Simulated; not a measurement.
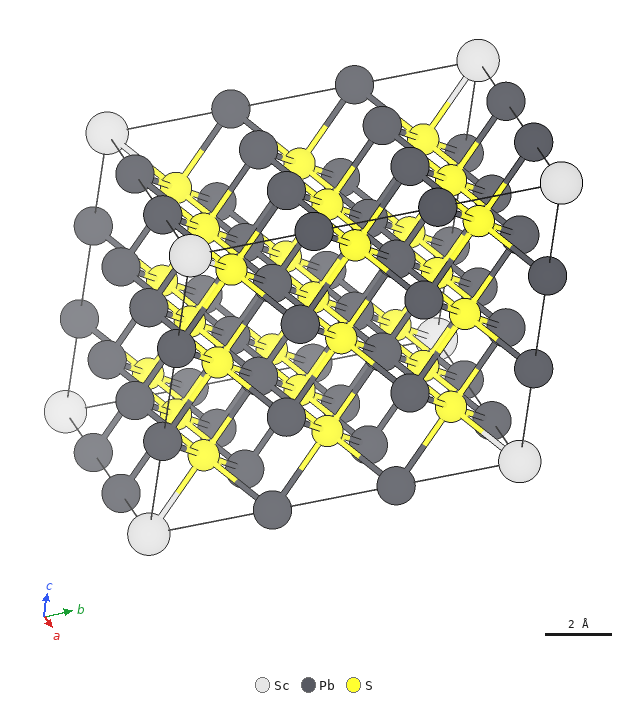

*The structure as given in the input (ball-and-stick view of the cell of the calculation, seen at an oblique angle).*

Near neighbours in the crystal (not all of them lie inside the picture): Sc has 6 S at 2.97 Å; Pb has 6 S at 2.97 Å; S has 6 Pb at 2.97 Å; S has 5 Pb at 2.97 Å and 1 Sc at 2.97 Å.

**Run report: ScPb26S27 (charge +1), field-gradient calculation (part 1 of 3)**

- system: ScPb26S27 (defect cell, 54 atoms in the cell, total charge +1)
- method: DFT, PBE, dispersion d3bjatm, plane waves, PAW, no spin polarisation

The structure derives from an entry of the Crystallography Open Database.

**Output**
```
Pb: output.efg is read without spin–orbit coupling, which moves field gradients at and beside such atoms by some per cent and up to a factor of two; PAW files take it under magnetization.noncollinear and magnetization.spin_orbit
Engine: dft, x86_64-unknown-linux-gnu
Pseudopotentials: kind: paw
Pseudopotential: Sc, paw, valence charge 11, recommended cutoff 420 eV (normal), Sc.paw
Pseudopotential: Pb, paw, valence charge 14, recommended cutoff 420 eV (normal), Pb.paw
Pseudopotential: S, paw, valence charge 6, recommended cutoff 420 eV (normal), S.paw
Functional definition: PBE
  parameter kappa = 0.804
  parameter beta = 0.06672455060314922
  exchange = pbe_x(kappa = kappa, mu = beta*pi^2/3)
  correlation = pbe_c(beta = beta)
Crystal: 54 atoms, lattice volume = 1408.631 Å³
Basis set: ecut = 420 eV, 27581 PW (Γ), exchange–correlation on 180×180×180 points (8 copies of the dense FFT grid, shifted against one another)
Bands: 322, of which v1, the nominal top of the filled ones, is band 268 counted from 1 (267 counted from 0)
Symmetry: 48 space group operations
Space group: Fm-3m (ITA 225), of the structure as read, at distance tolerance 1.1e-4 Å
k-points: 3 of 8
Non-local potential: Sc, projectors of the file, l = 0: 3, l = 1: 2, l = 2: 3, l = 3: 1
Non-local potential: Pb, projectors of the file, l = 0: 2, l = 1: 2, l = 2: 2, l = 3: 2
Non-local potential: S, projectors of the file, l = 0: 2, l = 1: 2, l = 2: 2
PAW form: soft (Blöchl's): semilocal exchange-correlation on the pseudo side does not see the compensation charge
PAW one-centre angular grid: Sc, 590 points (default); XC on 64 Gauss nodes
PAW one-centre angular grid: Pb, 590 points (default); XC on 64 Gauss nodes
PAW one-centre angular grid: S, 110 points (default); XC on 64 Gauss nodes
Initial density: superposition of atomic densities (neutral atoms scaled as one to the charged cell's electrons: chi_scale 0, normalization atom), corrected by the library's trained network
Initial wavefunctions: pseudopotential atomic-orbital guess
Functional: x = pbe(κ = 0.804, μ = 0.2195149727645171), c = pbe(β = 0.06672455060314922)
SCF iter   1: F=—  HF=-336115.688917 eV  |F-HF|=—  |Δ(HF+E_count)|=         —  Δρ=3.97e-3  dr2=6.40e-1  ethr=1.77e-3  ⟨swp⟩=6.3  Hψ=3799  notcnv=0  defer=47
preconditioner: auto → Resta (q_TF=auto, 2.322 Å⁻¹)  ε∞=3.7  [insulator: Δε(μ)=0.525 eV  Ē_g=13.781 eV  σ=0.010 eV  W_gap=1.00  n_scr=306 (ndim 8)  ℏωp=22.7 eV  f_vac=0.000  D(μ)=0.00/eV (n_scr^D=0)  ε∞_Penn≈3.7]
SCF iter   2: F=—  HF=-336115.594432 eV  |F-HF|=—  |Δ(HF+E_count)|=   9.45e-2  Δρ=1.58e-3  dr2=1.02e-1  ethr=1.19e-4  ⟨swp⟩=4.0  Hψ=1413  notcnv=0  defer=143
SCF iter   3: F=—  HF=-336115.578757 eV  |F-HF|=—  |Δ(HF+E_count)|=   1.57e-2  Δρ=4.42e-4  dr2=3.27e-3  ethr=1.91e-5  ⟨swp⟩=4.7  Hψ=2107  notcnv=0  defer=143
SCF iter   4: F=—  HF=-336115.579013 eV  |F-HF|=—  |Δ(HF+E_count)|=   2.56e-4  Δρ=1.15e-4  dr2=3.99e-4  ethr=6.09e-7  ⟨swp⟩=2.3  Hψ=1643  notcnv=0  defer=143
SCF iter   5: F=—  HF=-336115.579022 eV  |F-HF|=—  |Δ(HF+E_count)|=   8.80e-6  Δρ=3.25e-5  dr2=2.79e-5  ethr=7.44e-8  ⟨swp⟩=2.0  Hψ=1627  notcnv=0  defer=143
SCF iter   6: F=—  HF=-336115.580004 eV  |F-HF|=—  |Δ(HF+E_count)|=   9.82e-4  Δρ=1.27e-5  dr2=5.49e-6  ethr=5.20e-9  ⟨swp⟩=2.0  Hψ=1770  notcnv=0  defer=143
SCF iter   7: F=—  HF=-336115.580005 eV  |F-HF|=—  |Δ(HF+E_count)|=   1.20e-6  Δρ=3.28e-6  dr2=1.96e-7  ethr=1.02e-9  ⟨swp⟩=2.0  Hψ=1624  notcnv=0  defer=143
SCF iter   8: F=-336115.580005 eV  HF=-336115.580005 eV  |F-HF|=9.14e-9  |Δ(HF+E_count)|=   1.64e-7  Δρ=9.11e-7  dr2=1.39e-8  ethr=1.87e-11  ⟨swp⟩=17.3  Hψ=8200  notcnv=0
SCF 1 converged in 8 iterations: F = -336115.580005 eV  dr2 = 1.39e-8
  greatest PAW one-centre occupation: 0.998 electrons in one spin orbital (limit 2), on the Sc atom at site 0 (counted from 0), in its partial waves of l = 0
```

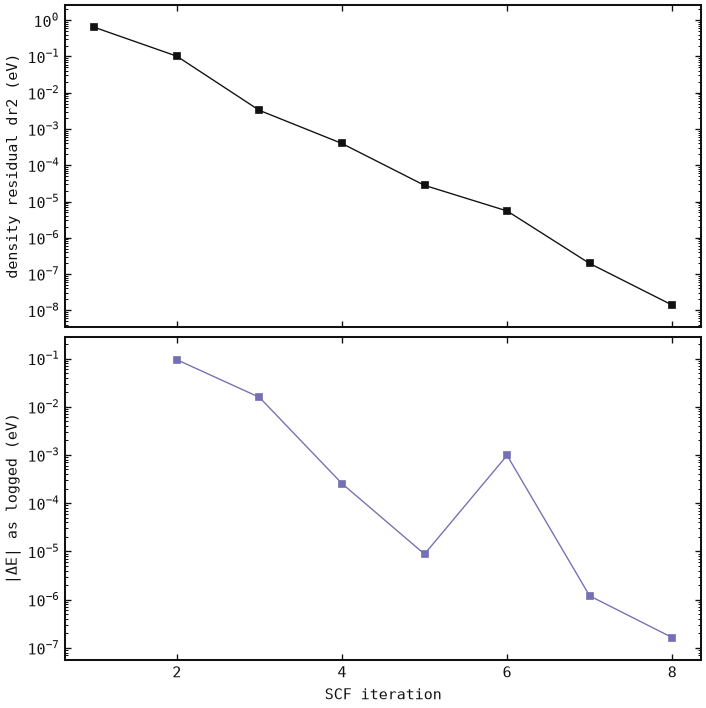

*Convergence of the self-consistent field: density residual dr2 and size of the energy change against the SCF iteration.*

The residual falls at every step.

```
SCF converged after 8 iterations
Free energy (F): -336115.580005 eV
Harris-Foulkes:  -336115.580005 eV  (|F-HF|=9.14e-9)
Internal energy: -336115.580005 eV  (E = F + TS)
E sigma→0 (E₀):  -336115.580005 eV
Fermi energy:    8.552758 eV
--- Per-component energies (eV) ---
  E_band       = -1659.640219
  E_kinetic    = 10581.995972
  E_local      = -32886.721371  (includes V_loc(G=0)·N_el)
  E_nonlocal   = 9948.391755
  E_hartree    = 12735.024921
  E_xc         = -8473.304516
  E_vxc        = -5936.298757  (∫ρ·V_xc dr)
  E_paw        = -287641.075188  (= ΣΔE_a)
  E_vpaw       = -8837.064845  (= ΣTr[D̂ρ^β])
  E_aug_tail   = 0.001363  (compensation charges beyond the density's cutoff)
  E_ewald      = -40362.219854
  E_disp       = -17.673087  (pairwise vdW)
  E_smearing   = -0.000000  (= −TS)
  E_closure    = 0.000000  (closes the sum)
  E_deformation_potential = 13.729095  (in the stress; not in F)
  Σ components = -336115.580005   (vs F -336115.580005, Δ=0.00e0)
--- Forces (eV/Å), atoms counted from 1 ---
  atom   1  Sc     0.00000000     0.00000000     0.00000000
  atom   2  Pb     0.09432283     0.09432283     0.00000000
  atom   3  Pb    -0.09432283    -0.09432283     0.00000000
  atom   4  Pb     0.09432283    -0.00000000     0.09432283
  atom   5  Pb    -0.02245557     0.02245557     0.02245557
  atom   6  Pb    -0.00000000    -0.09432283     0.09432283
  atom   7  Pb    -0.09432283     0.00000000    -0.09432283
  atom   8  Pb     0.00000000     0.09432283    -0.09432283
  atom   9  Pb     0.02245557    -0.02245557    -0.02245557
  atom  10  Pb     0.00000000     0.09432283     0.09432283
  atom  11  Pb     0.02245557    -0.02245557     0.02245557
  atom  12  Pb    -0.09432283     0.00000000     0.09432283
  atom  13  Pb     0.02245557     0.02245557    -0.02245557
  atom  14  Pb    -0.02245557    -0.02245557    -0.02245557
  atom  15  Pb     0.00000000     0.00000000     0.14359862
  atom  16  Pb    -0.09432283     0.09432283     0.00000000
  atom  17  Pb     0.00000000     0.14359862    -0.00000000
  atom  18  Pb    -0.14359862     0.00000000     0.00000000
  atom  19  Pb    -0.00000000    -0.09432283    -0.09432283
  atom  20  Pb     0.09432283    -0.00000000    -0.09432283
  atom  21  Pb    -0.02245557     0.02245557    -0.02245557
  atom  22  Pb     0.09432283    -0.09432283     0.00000000
  atom  23  Pb     0.14359862    -0.00000000     0.00000000
  atom  24  Pb    -0.00000000    -0.14359862     0.00000000
  atom  25  Pb    -0.02245557    -0.02245557     0.02245557
  atom  26  Pb    -0.00000000     0.00000000    -0.14359862
  atom  27  Pb     0.02245557     0.02245557     0.02245557
  atom  28  S     -0.02380269    -0.02380269    -0.02380269
  atom  29  S      0.02380269     0.02380269    -0.02380269
  atom  30  S     -0.00000000     0.00000000    -1.35887072
  atom  31  S      0.02380269    -0.02380269     0.02380269
  atom  32  S      0.00000000    -0.00158919    -0.00158919
  atom  33  S      0.00158919     0.00000000    -0.00158919
  atom  34  S     -0.00000000    -1.35887072    -0.00000000
  atom  35  S      0.00158919    -0.00158919    -0.00000000
  atom  36  S      1.35887072    -0.00000000    -0.00000000
  atom  37  S     -0.02380269     0.02380269     0.02380269
  atom  38  S     -0.00158919    -0.00000000    -0.00158919
  atom  39  S     -0.00000000     0.00158919    -0.00158919
  atom  40  S     -0.00158919    -0.00158919    -0.00000000
  atom  41  S      0.00000000    -0.00000000     0.00000000
  atom  42  S      0.00158919     0.00158919     0.00000000
  atom  43  S      0.00000000    -0.00158919     0.00158919
  atom  44  S      0.00158919     0.00000000     0.00158919
  atom  45  S      0.02380269    -0.02380269    -0.02380269
  atom  46  S     -1.35887072     0.00000000     0.00000000
  atom  47  S     -0.00158919     0.00158919     0.00000000
  atom  48  S      0.00000000     1.35887072    -0.00000000
  atom  49  S     -0.00158919    -0.00000000     0.00158919
  atom  50  S     -0.00000000     0.00158919     0.00158919
  atom  51  S     -0.02380269     0.02380269    -0.02380269
  atom  52  S      0.00000000     0.00000000     1.35887072
  atom  53  S     -0.02380269    -0.02380269     0.02380269
  atom  54  S      0.02380269     0.02380269     0.02380269
  max |Σ_I F_I| component: 1.13e-15 eV/Å
--- Stress (GPa, compression-positive) ---
       -0.386736      -0.000000       0.000000
       -0.000000      -0.386736      -0.000000
        0.000000       0.000000      -0.386736
  P = ⅓ Tr σ = -0.3867 GPa (-3.867 kbar)
--- PAW observables at the nuclei: V_zz in 10²¹ V/m², potentials from the cell's mean, atoms counted from 1 ---
  atom   1  Sc V_zz =    +0.000000   η = 0.0000   by run symmetry: forbidden   C_q = -0.0000 MHz
            electrostatic potential = -2367.558566 V   contact ρ = 48554.559280 e/Å³
  atom   2  Pb V_zz =    -2.621044   η = 0.5973   by run symmetry: allowed
            electrostatic potential = -17478.010035 V   contact ρ = 16532733.072217 e/Å³
  atom   3  Pb V_zz =    -2.621044   η = 0.5973   by run symmetry: allowed
            electrostatic potential = -17478.010035 V   contact ρ = 16532733.072217 e/Å³
  atom   4  Pb V_zz =    -2.621044   η = 0.5973   by run symmetry: allowed
            electrostatic potential = -17478.010035 V   contact ρ = 16532733.072217 e/Å³
  atom   5  Pb V_zz =    -0.027769   η = 0.0000   by run symmetry: allowed
            electrostatic potential = -17478.093422 V   contact ρ = 16532736.410403 e/Å³
  atom   6  Pb V_zz =    -2.621044   η = 0.5973   by run symmetry: allowed
            electrostatic potential = -17478.010035 V   contact ρ = 16532733.072217 e/Å³
  atom   7  Pb V_zz =    -2.621044   η = 0.5973   by run symmetry: allowed
            electrostatic potential = -17478.010035 V   contact ρ = 16532733.072217 e/Å³
  atom   8  Pb V_zz =    -2.621044   η = 0.5973   by run symmetry: allowed
            electrostatic potential = -17478.010035 V   contact ρ = 16532733.072217 e/Å³
  atom   9  Pb V_zz =    -0.027769   η = 0.0000   by run symmetry: allowed
            electrostatic potential = -17478.093422 V   contact ρ = 16532736.410403 e/Å³
  atom  10  Pb V_zz =    -2.621044   η = 0.5973   by run symmetry: allowed
            electrostatic potential = -17478.010035 V   contact ρ = 16532733.072217 e/Å³
  atom  11  Pb V_zz =    -0.027769   η = 0.0000   by run symmetry: allowed
            electrostatic potential = -17478.093422 V   contact ρ = 16532736.410403 e/Å³
  atom  12  Pb V_zz =    -2.621044   η = 0.5973   by run symmetry: allowed
            electrostatic potential = -17478.010035 V   contact ρ = 16532733.072217 e/Å³
  atom  13  Pb V_zz =    -0.027769   η = 0.0000   by run symmetry: allowed
            electrostatic potential = -17478.093422 V   contact ρ = 16532736.410403 e/Å³
  atom  14  Pb V_zz =    -0.027769   η = 0.0000   by run symmetry: allowed
            electrostatic potential = -17478.093422 V   contact ρ = 16532736.410403 e/Å³
  atom  15  Pb V_zz =    +7.201864   η = 0.0000   by run symmetry: allowed
            electrostatic potential = -17477.936411 V   contact ρ = 16532737.410395 e/Å³
  atom  16  Pb V_zz =    -2.621044   η = 0.5973   by run symmetry: allowed
            electrostatic potential = -17478.010035 V   contact ρ = 16532733.072217 e/Å³
  atom  17  Pb V_zz =    +7.201864   η = 0.0000   by run symmetry: allowed
            electrostatic potential = -17477.936411 V   contact ρ = 16532737.410395 e/Å³
  atom  18  Pb V_zz =    +7.201864   η = 0.0000   by run symmetry: allowed
            electrostatic potential = -17477.936411 V   contact ρ = 16532737.410395 e/Å³
  atom  19  Pb V_zz =    -2.621044   η = 0.5973   by run symmetry: allowed
            electrostatic potential = -17478.010035 V   contact ρ = 16532733.072217 e/Å³
  atom  20  Pb V_zz =    -2.621044   η = 0.5973   by run symmetry: allowed
            electrostatic potential = -17478.010035 V   contact ρ = 16532733.072217 e/Å³
  atom  21  Pb V_zz =    -0.027769   η = 0.0000   by run symmetry: allowed
            electrostatic potential = -17478.093422 V   contact ρ = 16532736.410403 e/Å³
  atom  22  Pb V_zz =    -2.621044   η = 0.5973   by run symmetry: allowed
            electrostatic potential = -17478.010035 V   contact ρ = 16532733.072217 e/Å³
  atom  23  Pb V_zz =    +7.201864   η = 0.0000   by run symmetry: allowed
            electrostatic potential = -17477.936411 V   contact ρ = 16532737.410395 e/Å³
  atom  24  Pb V_zz =    +7.201864   η = 0.0000   by run symmetry: allowed
            electrostatic potential = -17477.936411 V   contact ρ = 16532737.410395 e/Å³
  atom  25  Pb V_zz =    -0.027769   η = 0.0000   by run symmetry: allowed
            electrostatic potential = -17478.093422 V   contact ρ = 16532736.410403 e/Å³
  atom  26  Pb V_zz =    +7.201864   η = 0.0000   by run symmetry: allowed
            electrostatic potential = -17477.936411 V   contact ρ = 16532737.410395 e/Å³
  atom  27  Pb V_zz =    -0.027769   η = 0.0000   by run symmetry: allowed
            electrostatic potential = -17478.093422 V   contact ρ = 16532736.410403 e/Å³
  atom  28  S  V_zz =    +0.029686   η = 0.0000   by run symmetry: allowed   C_q = -0.0498 MHz
            electrostatic potential = -1636.521248 V   contact ρ = 19770.130153 e/Å³
  atom  29  S  V_zz =    +0.029686   η = 0.0000   by run symmetry: allowed   C_q = -0.0498 MHz
            electrostatic potential = -1636.521248 V   contact ρ = 19770.130153 e/Å³
  atom  30  S  V_zz =    +0.588817   η = 0.0000   by run symmetry: allowed   C_q = -0.9881 MHz
            electrostatic potential = -1636.177445 V   contact ρ = 19769.787001 e/Å³
  atom  31  S  V_zz =    +0.029686   η = 0.0000   by run symmetry: allowed   C_q = -0.0498 MHz
            electrostatic potential = -1636.521248 V   contact ρ = 19770.130153 e/Å³
  atom  32  S  V_zz =    -0.364664   η = 0.3656   by run symmetry: allowed   C_q = +0.6119 MHz
            electrostatic potential = -1636.481586 V   contact ρ = 19770.054540 e/Å³
  atom  33  S  V_zz =    -0.364664   η = 0.3656   by run symmetry: allowed   C_q = +0.6119 MHz
            electrostatic potential = -1636.481586 V   contact ρ = 19770.054540 e/Å³
  atom  34  S  V_zz =    +0.588817   η = 0.0000   by run symmetry: allowed   C_q = -0.9881 MHz
            electrostatic potential = -1636.177445 V   contact ρ = 19769.787001 e/Å³
  atom  35  S  V_zz =    -0.364664   η = 0.3656   by run symmetry: allowed   C_q = +0.6119 MHz
            electrostatic potential = -1636.481586 V   contact ρ = 19770.054540 e/Å³
```

Timing: the run behind this (54 atoms in its input) took 50 s of wall time on 4 threads of Intel Xeon Platinum 8259CL (Skylake/Cascade Lake), with a peak memory of 6.4 GiB. The command was `dft run input.yaml --threads 4 --pin off --max-ram 8192MiB --backend cpu --events-out ev --progress --plain --runs-dir out`. The host was shared, and the program was a development build.
